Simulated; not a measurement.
**ZnS (Wurtzite-2H, P6_3mc): zone-centre modes under pressure**

Wanted: Grüneisen parameters and pressure coefficients of the modes of ZnS (Wurtzite-2H, P6_3mc).

Method: DFT PBE, scalar-relativistic, plane waves, PAW; PAW set soft_1.

The database entry behind the starting cell differs from later determinations by our own check (about 0.4 % short), so it need not match the best structure at ambient conditions.

## (1) The starting structure

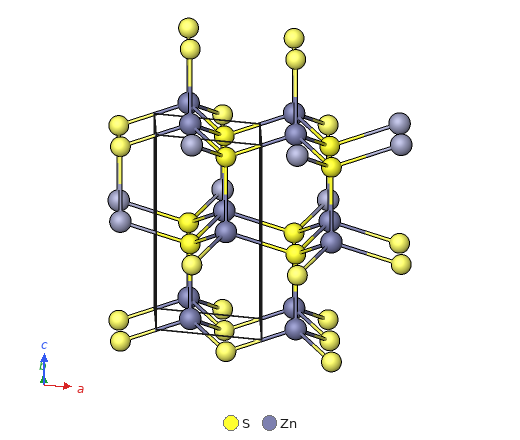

Start, viewed from a free direction; sulfur yellow, zinc blue. 2×2×1 cells are drawn. Some periodic images of atoms are drawn too.

Structure file:

```cif
data_structure
_symmetry_space_group_name_H-M 'P 1'
_symmetry_Int_Tables_number 1
_cell_length_a 3.8110
_cell_length_b 3.8110
_cell_length_c 6.2340
_cell_angle_alpha 90.000
_cell_angle_beta 90.000
_cell_angle_gamma 120.000
_cell_volume 78.41
loop_
_atom_site_label
_atom_site_type_symbol
_atom_site_fract_x
_atom_site_fract_y
_atom_site_fract_z
_atom_site_occupancy
S1 S 0.33333 0.66667 0.38500 1
S2 S 0.66667 0.33333 0.88500 1
Zn3 Zn 0.33333 0.66667 0.00000 1
Zn4 Zn 0.66667 0.33333 0.50000 1
```

## (2) Bringing the structure to rest

The cell and atoms are relaxed, since residual forces and stress would shift the frequencies.

The input, input.yaml:

```yaml
crystal:
  lattice:
    - [3.811, 0.0, 0.0]
    - [-1.9055, 3.3004228138, 0.0]
    - [0.0, 0.0, 6.234]
  atoms:
    - { symbol: S, position: [0.33333333, 0.66666667, 0.385] }
    - { symbol: S, position: [0.66666667, 0.33333333, 0.885] }
    - { symbol: Zn, position: [0.33333333, 0.66666667, 0.0] }
    - { symbol: Zn, position: [0.66666667, 0.33333333, 0.5] }
kpoints:
  mp_grid: { grid: [9, 9, 6] }
hamiltonian:
  xc: pbe
  pseudopotentials: { kind: paw, paw: { folder: soft_1 } }
scf:
  occupations: { method: gaussian, width: 0.02 }
output:
  forces: true
  stress: true
  eigenvalues: true
  write_density: true
  write_potential: true
  elf: true
  volumetric_format: npy
relax:
  adjacent_minimum: "off"
  f_tol: 0.005
  max_steps: 80
  cell: { stress_tol: 0.05 }
```

The run is started by

```bash
$ dft run input.yaml --threads 8 --pin off --max-ram 16384MiB --backend cpu --events-out ev --progress --plain --runs-dir out
```

Numbers of over 12 decimals in the logs are rounded to 6 here.

Log:

```text
Engine: dft, x86_64-unknown-linux-gnu
Pseudopotentials: kind: paw
Pseudopotential: S, paw, valence charge 6, recommended cutoff 420 eV (normal), soft_1/S.paw
Pseudopotential: Zn, paw, valence charge 12, recommended cutoff 420 eV (normal), soft_1/Zn.paw
Functional definition: PBE
  parameter kappa = 0.804
  parameter beta = 0.066725
  exchange = pbe_x(kappa = kappa, mu = beta*pi^2/3)
  correlation = pbe_c(beta = beta)
Crystal: 4 atoms, lattice volume = 78.411 Å³
Basis set: ecut = 420 eV, 1521 PW (Γ), exchange–correlation on 54×54×90 points (8 copies of the dense FFT grid, shifted against one another)
Bands: 22, of which v1, the nominal top of the filled ones, is band 18 counted from 1 (17 counted from 0)
Symmetry: 12 space group operations
Space group: P63mc (ITA 186), of the structure as read, at distance tolerance 4.3e-5 Å
k-points: 48 of 486 (time reversal used)
Non-local potential: S, projectors of the file, l = 0: 2, l = 1: 2, l = 2: 1
Non-local potential: Zn, projectors of the file, l = 0: 2, l = 1: 2, l = 2: 3, l = 3: 1
PAW form: soft (Blöchl's): semilocal exchange-correlation on the pseudo side does not see the compensation charge
PAW one-centre angular grid: S, 110 points (default); XC on 64 Gauss nodes
PAW one-centre angular grid: Zn, 590 points (default); XC on 64 Gauss nodes
Initial density: superposition of atomic densities (chi_scale 0.1, normalization cell, long waves kept (reshape's long-wave potential 0.00 eV rms))
Initial wavefunctions: pseudopotential atomic-orbital guess
Functional: x = pbe(κ = 0.804, μ = 0.219515), c = pbe(β = 0.066725)
SCF iter   1: F=—  HF=-8445.616426 eV  |F-HF|=—  |Δ(HF+E_count)|=         —  Δρ=4.12e-2  dr2=8.22e-1  ethr=3.10e-3  ⟨swp⟩=7.1  Hψ=6086  notcnv=0
preconditioner: auto → Resta (q_TF=auto, 2.396 Å⁻¹)  ε∞=6.2  [insulator: Δε(μ)=2.427 eV  Ē_g=11.012 eV  σ=0.020 eV  W_gap=1.00  n_scr=22 (ndim 8)  ℏωp=25.2 eV  f_vac=0.007  D(μ)=0.00/eV (n_scr^D=0)  ε∞_Penn≈6.2]
SCF iter   2: F=—  HF=-8445.450552 eV  |F-HF|=—  |Δ(HF+E_count)|=   1.66e-1  Δρ=1.64e-2  dr2=1.79e-1  ethr=2.28e-3  ⟨swp⟩=2.0  Hψ=2346  notcnv=0
SCF iter   3: F=—  HF=-8445.430127 eV  |F-HF|=—  |Δ(HF+E_count)|=   2.04e-2  Δρ=1.10e-2  dr2=6.20e-2  ethr=4.98e-4  ⟨swp⟩=2.0  Hψ=2017  notcnv=0
SCF iter   4: F=—  HF=-8445.419905 eV  |F-HF|=—  |Δ(HF+E_count)|=   1.02e-2  Δρ=3.16e-3  dr2=5.60e-3  ethr=1.72e-4  ⟨swp⟩=2.0  Hψ=2401  notcnv=0
SCF iter   5: F=—  HF=-8445.423320 eV  |F-HF|=—  |Δ(HF+E_count)|=   3.41e-3  Δρ=5.42e-4  dr2=3.07e-4  ethr=1.55e-5  ⟨swp⟩=3.0  Hψ=2094  notcnv=0
SCF iter   6: F=—  HF=-8445.423865 eV  |F-HF|=—  |Δ(HF+E_count)|=   5.45e-4  Δρ=2.85e-4  dr2=7.42e-5  ethr=8.53e-7  ⟨swp⟩=2.1  Hψ=2018  notcnv=0
SCF iter   7: F=—  HF=-8445.423974 eV  |F-HF|=—  |Δ(HF+E_count)|=   1.08e-4  Δρ=8.15e-5  dr2=2.25e-6  ethr=2.06e-7  ⟨swp⟩=2.0  Hψ=2023  notcnv=0
SCF iter   8: F=—  HF=-8445.423977 eV  |F-HF|=—  |Δ(HF+E_count)|=   3.82e-6  Δρ=2.48e-5  dr2=3.19e-7  ethr=6.26e-9  ⟨swp⟩=2.0  Hψ=1801  notcnv=0
SCF iter   9: F=-8445.423978 eV  HF=-8445.423978 eV  |F-HF|=1.36e-8  |Δ(HF+E_count)|=   3.15e-7  Δρ=3.57e-6  dr2=1.02e-8  ethr=2.78e-10  ⟨swp⟩=12.2  Hψ=9824  notcnv=0
SCF 1 converged in 9 iterations: F = -8445.423978 eV  dr2 = 1.02e-8
  greatest PAW one-centre occupation: 0.984 electrons in one spin orbital (limit 2), on the Zn atom at site 3 (counted from 0), in its partial waves of l = 2
relax step   1: F+E_penalty+E_count = -8445.42397768 eV  Δ(F+E_penalty+E_count) = +0.000e0 eV  max|allowed force component| = 3.197e-1 eV/Å  Δτ_max = 0.0000 Å  P = +2.334 GPa  Ω = 78.411 Å³  (9 SCF iters, dr2 threshold 1.00e-7 eV, accepted)
Crystal: 4 atoms, lattice volume = 79.791 Å³
Basis set: ecut = 420 eV, 1545 PW (Γ), exchange–correlation on 54×54×90 points (8 copies of the dense FFT grid, shifted against one another)
Initial density: handed on by an earlier stage of this run
Initial wavefunctions: those handed on with the density
iter 1 solved again at ethr=2.82e-6 eV; its pass at ethr=3.10e-3 eV (dr2=1.01e-3 eV) is discarded
SCF iter   1: F=—  HF=-8445.447582 eV  |F-HF|=—  |Δ(HF+E_count)|=         —  Δρ=1.32e-3  dr2=9.18e-4  ethr=2.82e-6  ⟨swp⟩=2.7  Hψ=7337  notcnv=0
preconditioner: auto → Resta (q_TF=auto, 2.389 Å⁻¹)  ε∞=6.5  [insulator: Δε(μ)=2.152 eV  Ē_g=10.589 eV  σ=0.020 eV  W_gap=1.00  n_scr=22 (ndim 8)  ℏωp=24.9 eV  f_vac=0.042  D(μ)=0.00/eV (n_scr^D=0)  ε∞_Penn≈6.5]
SCF iter   2: F=—  HF=-8445.447431 eV  |F-HF|=—  |Δ(HF+E_count)|=   1.51e-4  Δρ=7.06e-4  dr2=3.00e-4  ethr=2.55e-6  ⟨swp⟩=2.0  Hψ=1824  notcnv=0
SCF iter   3: F=—  HF=-8445.447425 eV  |F-HF|=—  |Δ(HF+E_count)|=   6.09e-6  Δρ=4.34e-4  dr2=7.89e-5  ethr=8.33e-7  ⟨swp⟩=2.0  Hψ=1780  notcnv=0
SCF iter   4: F=—  HF=-8445.447401 eV  |F-HF|=—  |Δ(HF+E_count)|=   2.43e-5  Δρ=9.24e-5  dr2=1.05e-5  ethr=2.19e-7  ⟨swp⟩=2.0  Hψ=1820  notcnv=0
SCF iter   5: F=—  HF=-8445.447408 eV  |F-HF|=—  |Δ(HF+E_count)|=   6.62e-6  Δρ=3.02e-5  dr2=6.59e-7  ethr=2.91e-8  ⟨swp⟩=2.1  Hψ=1854  notcnv=0
SCF iter   6: F=-8445.447409 eV  HF=-8445.447409 eV  |F-HF|=6.97e-8  |Δ(HF+E_count)|=   1.15e-6  Δρ=5.75e-6  dr2=3.22e-8  ethr=1.11e-9  ⟨swp⟩=12.4  Hψ=9933  notcnv=0
SCF 2 converged in 6 iterations: F = -8445.447409 eV  dr2 = 3.22e-8
relax step   2: F+E_penalty+E_count = -8445.44740889 eV  Δ(F+E_penalty+E_count) = -2.343e-2 eV  max|allowed force component| = 2.205e-1 eV/Å  Δτ_max = 0.0116 Å  P = +0.942 GPa  Ω = 79.791 Å³  energy of the carried Pulay correction = -6.655e-4 eV  (6 SCF iters, dr2 threshold 4.00e-7 eV, accepted)
Crystal: 4 atoms, lattice volume = 80.846 Å³
Basis set: ecut = 420 eV, 1581 PW (Γ), exchange–correlation on 54×54×90 points (8 copies of the dense FFT grid, shifted against one another)
iter 1 solved again at ethr=5.07e-6 eV; its pass at ethr=3.10e-3 eV (dr2=1.83e-3 eV) is discarded
SCF iter   1: F=—  HF=-8445.459859 eV  |F-HF|=—  |Δ(HF+E_count)|=         —  Δρ=1.94e-3  dr2=1.80e-3  ethr=5.07e-6  ⟨swp⟩=2.2  Hψ=6974  notcnv=0
preconditioner: auto → Resta (q_TF=auto, 2.384 Å⁻¹)  ε∞=6.5  [insulator: Δε(μ)=2.068 eV  Ē_g=10.527 eV  σ=0.020 eV  W_gap=1.00  n_scr=22 (ndim 8)  ℏωp=24.8 eV  f_vac=0.043  D(μ)=0.00/eV (n_scr^D=0)  ε∞_Penn≈6.5]
SCF iter   2: F=—  HF=-8445.459480 eV  |F-HF|=—  |Δ(HF+E_count)|=   3.80e-4  Δρ=1.06e-3  dr2=5.84e-4  ethr=4.99e-6  ⟨swp⟩=1.7  Hψ=1552  notcnv=0
SCF iter   3: F=—  HF=-8445.459423 eV  |F-HF|=—  |Δ(HF+E_count)|=   5.70e-5  Δρ=5.21e-4  dr2=1.06e-4  ethr=1.62e-6  ⟨swp⟩=2.0  Hψ=1835  notcnv=0
SCF iter   4: F=—  HF=-8445.459365 eV  |F-HF|=—  |Δ(HF+E_count)|=   5.84e-5  Δρ=1.07e-4  dr2=1.26e-5  ethr=2.94e-7  ⟨swp⟩=2.0  Hψ=1824  notcnv=0
SCF iter   5: F=—  HF=-8445.459370 eV  |F-HF|=—  |Δ(HF+E_count)|=   5.52e-6  Δρ=2.72e-5  dr2=8.52e-7  ethr=3.50e-8  ⟨swp⟩=2.9  Hψ=2035  notcnv=0
SCF iter   6: F=-8445.459371 eV  HF=-8445.459371 eV  |F-HF|=1.09e-7  |Δ(HF+E_count)|=   8.74e-7  Δρ=8.18e-6  dr2=5.80e-8  ethr=1.11e-9  ⟨swp⟩=12.0  Hψ=9714  notcnv=0
SCF 3 converged in 6 iterations: F = -8445.459371 eV  dr2 = 5.80e-8
  greatest PAW one-centre occupation: 0.984 electrons in one spin orbital (limit 2), on the Zn atom at site 2 (counted from 0), in its partial waves of l = 2
relax step   3: F+E_penalty+E_count = -8445.45937100 eV  Δ(F+E_penalty+E_count) = -1.196e-2 eV  max|allowed force component| = 3.286e-2 eV/Å  Δτ_max = 0.0187 Å  P = -0.085 GPa  Ω = 80.846 Å³  energy of the carried Pulay correction = -1.161e-3 eV  (6 SCF iters, dr2 threshold 4.00e-7 eV, accepted)
[...]
relax step   4: F+E_penalty+E_count = -8445.45969392 eV  Δ(F+E_penalty+E_count) = -3.229e-4 eV  max|allowed force component| = 8.834e-5 eV/Å  Δτ_max = 0.0021 Å  P = -0.005 GPa  Ω = 80.749 Å³  energy of the carried Pulay correction = -1.116e-3 eV  (4 SCF iters, dr2 threshold 2.60e-7 eV, accepted)
Initial wavefunctions: pseudopotential atomic-orbital guess (no wavefunctions were taken with the density)
iter 1 solved again at ethr=1.75e-7 eV; its pass at ethr=3.10e-3 eV (dr2=6.30e-5 eV) is discarded
SCF iter   1: F=—  HF=-8445.459409 eV  |F-HF|=—  |Δ(HF+E_count)|=         —  Δρ=2.78e-4  dr2=3.86e-6  ethr=1.75e-7  ⟨swp⟩=4.0  Hψ=9554  notcnv=0
preconditioner: auto → Resta (q_TF=auto, 2.385 Å⁻¹)  ε∞=6.5  [insulator: Δε(μ)=2.076 eV  Ē_g=10.530 eV  σ=0.020 eV  W_gap=1.00  n_scr=22 (ndim 8)  ℏωp=24.8 eV  f_vac=0.041  D(μ)=0.00/eV (n_scr^D=0)  ε∞_Penn≈6.5]
SCF iter   2: F=—  HF=-8445.460441 eV  |F-HF|=—  |Δ(HF+E_count)|=   1.03e-3  Δρ=1.77e-4  dr2=5.53e-6  ethr=1.07e-8  ⟨swp⟩=2.0  Hψ=1861  notcnv=0
SCF iter   3: F=—  HF=-8445.460782 eV  |F-HF|=—  |Δ(HF+E_count)|=   3.41e-4  Δρ=4.44e-5  dr2=3.51e-7  ethr=1.07e-8  ⟨swp⟩=2.0  Hψ=1820  notcnv=0
SCF iter   4: F=—  HF=-8445.460798 eV  |F-HF|=—  |Δ(HF+E_count)|=   1.58e-5  Δρ=6.02e-6  dr2=9.88e-9  ethr=9.74e-10  ⟨swp⟩=2.0  Hψ=1824  notcnv=0
SCF iter   5: F=—  HF=-8445.460798 eV  |F-HF|=—  |Δ(HF+E_count)|=   1.23e-7  Δρ=2.91e-6  dr2=2.26e-9  ethr=2.74e-11  ⟨swp⟩=2.0  Hψ=1920  notcnv=0
SCF iter   6: F=—  HF=-8445.460798 eV  |F-HF|=—  |Δ(HF+E_count)|=   3.83e-8  Δρ=7.52e-7  dr2=1.54e-10  ethr=6.29e-12  ⟨swp⟩=2.0  Hψ=1698  notcnv=0
SCF iter   7: F=-8445.460798 eV  HF=-8445.460798 eV  |F-HF|=8.73e-11  |Δ(HF+E_count)|=   8.43e-9  Δρ=1.29e-7  dr2=1.39e-11  ethr=1.00e-12  ⟨swp⟩=7.1  Hψ=6100  notcnv=0
SCF 5 converged in 7 iterations: F = -8445.460798 eV  dr2 = 1.39e-11
relax step   5: F+E_penalty+E_count = -8445.46079791 eV  Δ(F+E_penalty+E_count) = -1.104e-3 eV  max|allowed force component| = 2.090e-4 eV/Å  Δτ_max = 0.0000 Å  P = -0.007 GPa  Ω = 80.749 Å³  stress off target by 1.93e-2 GPa  SCF on the basis re-selected at this cell (its energy is not comparable with the rows above)  (7 SCF iters)
basis re-selected at this cell: Δ(F+E_penalty+E_count) = -1.104e-3 eV, ΔP = -0.001 GPa vs the last step (what re-selecting the basis moved, of the pressure what is left beyond the Pulay correction that the steps carried, after the strain that the cell walked since its last selection, with what the two solves' SCF thresholds leave and, on support functions, any second-order correction that the steps lacked; it is no m [...]
SCF converged after 7 iterations
Free energy (F): -8445.460798 eV
Harris-Foulkes:  -8445.460798 eV  (|F-HF|=8.73e-11)
Internal energy: -8445.460798 eV  (E = F + TS)
E sigma→0 (E₀):  -8445.460798 eV
Fermi energy:    6.530256 eV
--- Per-component energies (eV) ---
  E_band       = 1.699309
  E_kinetic    = 505.191378
  E_local      = -4570.785991  (includes V_loc(G=0)·N_el)
  E_nonlocal   = 1709.859671
  E_hartree    = 1742.237228
  E_xc         = -334.187787
  E_vxc        = -266.762158  (∫ρ·V_xc dr)
  E_paw        = -5013.154671  (= ΣΔE_a)
  E_vpaw       = -860.277469  (= ΣTr[D̂ρ^β])
  E_aug_tail   = -0.000515  (compensation charges beyond the density's cutoff)
  E_ewald      = -2484.620111
  E_smearing   = -0.000000  (= −TS)
  E_closure    = 0.000000  (closes the sum)
  Σ components = -8445.460798   (vs F -8445.460798, Δ=0.00e0)
--- Forces (eV/Å), atoms counted from 1 ---
  atom   1  S      0.00000000     0.00000000    -0.00020909
  atom   2  S      0.00000000    -0.00000000    -0.00020909
  atom   3  Zn     0.00000000     0.00000000     0.00020885
  atom   4  Zn    -0.00000000    -0.00000000     0.00020885
  max |Σ_I F_I| component: 4.92e-7 eV/Å
--- Stress (GPa, compression-positive) ---
       -0.019330       0.000000      -0.000000
        0.000000      -0.019330       0.000000
       -0.000000       0.000000       0.017728
  P = ⅓ Tr σ = -0.0070 GPa (-0.070 kbar)
--- Band table (eV; the first three rows and the last of 48) ---
  k-point 0: bands = [... 14 lower, 4.6361, 5.4198, 5.4926, 5.4926, 7.5678, 8.5352, 11.7959, 11.7959]
  k-point 1: bands = [... 14 lower, 4.6890, 4.8459, 5.4300, 5.4300, 8.0744, 8.6029, 11.8355, 11.8355]
  k-point 2: bands = [... 14 lower, 4.8364, 4.8364, 5.2633, 5.2633, 8.7773, 8.7839, 11.7181, 11.9758]
  k-point 47: bands = [... 14 lower, 2.5756, 2.5756, 4.2006, 4.2006, 9.9459, 9.9459, 11.8372, 11.8372]
--- Relaxed structure (4 steps of the walk, 4 accepted, 1 SCFs on fresh bases) ---
  F+E_penalty+E_count = -8445.46079791 eV   max|allowed force component| = 2.090e-4 eV/Å   (the final SCF, on the basis selected at the relaxed cell)
  cell:  # Å, volume = 80.7488 Å³
    - [3.845814, 0.0, 0]
    - [-1.922907, 3.330573, 0]
    - [0, 0.0, 6.304188]
  atoms:
    - { symbol: S, position: [0.333333, 0.666667, 0.379796] }
    - { symbol: S, position: [0.666667, 0.333333, 0.879796] }
    - { symbol: Zn, position: [0.333333, 0.666667, 0.00520413] }
    - { symbol: Zn, position: [0.666667, 0.333333, 0.505204] }
```

Elapsed: 8.3 s, on 8 threads of Intel Xeon at 2.70GHz, shared host; peak memory 0.49 GiB.

Relaxation path:

```csv
step,energy less that of the first step (eV),largest force component (eV/Å),pressure (GPa),volume (Å³)
1,0.0000,0.3197,2.33,78.41
2,-0.0234,0.2205,0.94,79.79
3,-0.0354,0.0329,-0.08,80.85
4,-0.0357,0.0001,-0.01,80.75
5*,-0.0368,0.0002,-0.01,80.75
```

Relaxation steps marked * repeat the geometry before them on a plane-wave basis chosen anew for their cell, so energy and pressure can jump there.

The run keeps the 12 symmetry operations that it works with, so distortions that break them were not tested.

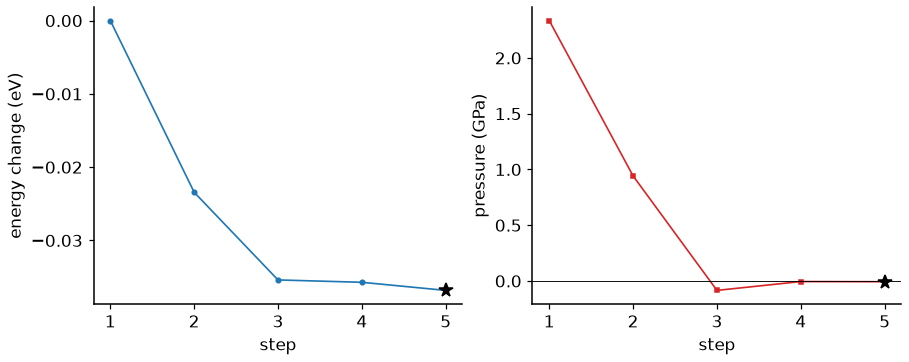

Energy and pressure along the relaxation. Stars mark steps on a basis chosen anew.

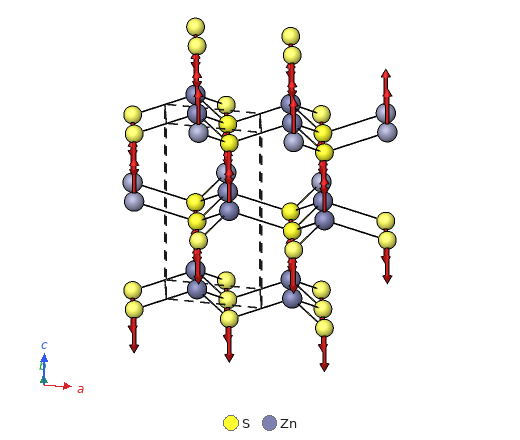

Displacements in the relaxation, exaggerated, measured against the changing cell; the longest in the cell stands for 0.03 Å. 2×2×1 cells are drawn. Some periodic images of atoms are drawn too.

```csv
"conventional cell, symmetrised",before,after,change
a (Å),3.811,3.846,+0.9 %
b (Å),3.811,3.846,+0.9 %
c (Å),6.234,6.304,+1.1 %
volume (Å³/atom),19.60,20.19,+3.0 %
```

The atoms that moved most (Å, as changes of fractional coordinates times the final cell):

```csv
atom,dx,dy,dz,length
Zn4,0.000,0.000,0.033,0.033
S1,0.000,0.000,-0.033,0.033
S2,0.000,0.000,-0.033,0.033
Zn3,0.000,0.000,0.033,0.033
```

This step gave:

| Item | Value |
| --- | --- |
| pressure | -0.006977 GPa |
| gap on the k-mesh | 2.075 eV |
| volume per atom | 20.19 Å³ |

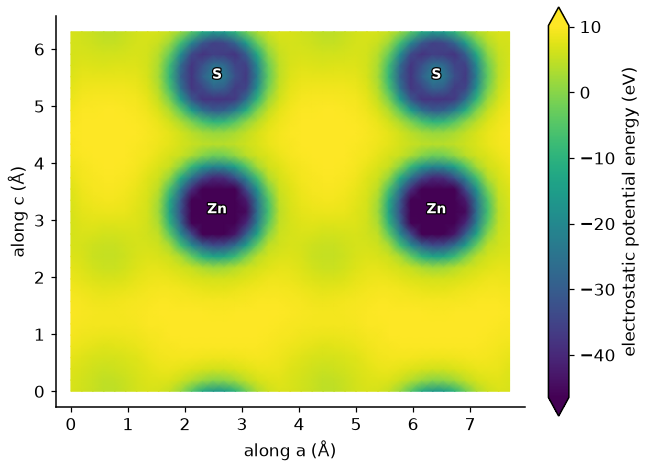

Electrostatic potential energy in the ac plane at fractional y = 0.333, with atoms of S and Zn within 0.2 Å of it. With pseudopotentials it is smooth inside the atoms' cores, unlike the true potential.

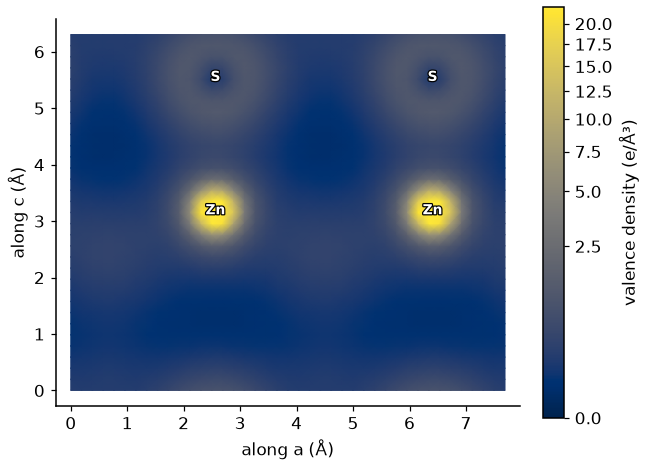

Valence density in the ac plane at fractional y = 0.333, with atoms of S and Zn within 0.2 Å of it. It is the smooth field of the valence electrons, not physical close to the nuclei. The colour scale is stretched toward low values.

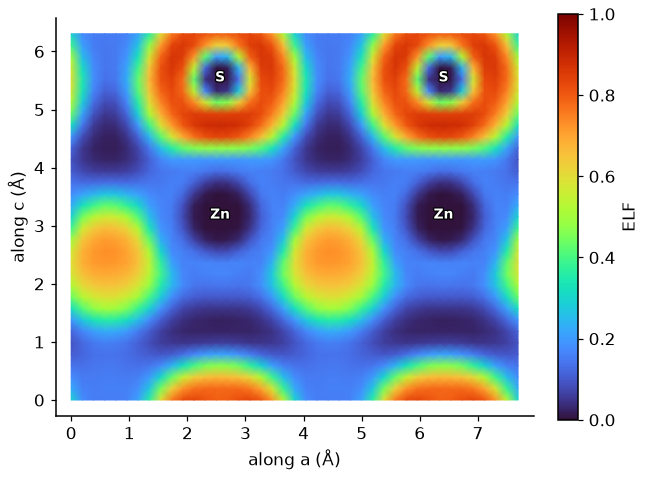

ELF in the ac plane at fractional y = 0.333, with atoms of S and Zn within 0.2 Å of it. It is the smooth field of the valence electrons, not physical close to the nuclei.

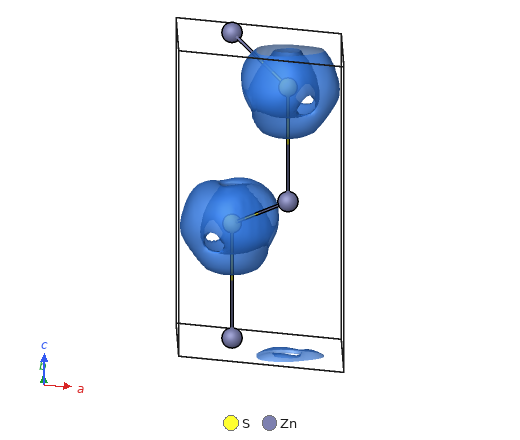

Surface of ELF = 0.81.

In this step the volume went from 19.60 to 20.19 Å³/atom.

(Part 1 of 3 ends here.)

[Logs are printed without paths, hosts, clocks, repeated set-up lines and the standing remarks that a program may print on its own settings, such as how far it seeks lower states.]

[Hosts, paths, dates, database ids (printed as entryN), source tags and the programs' standing remarks are cut or masked in the printed files.]
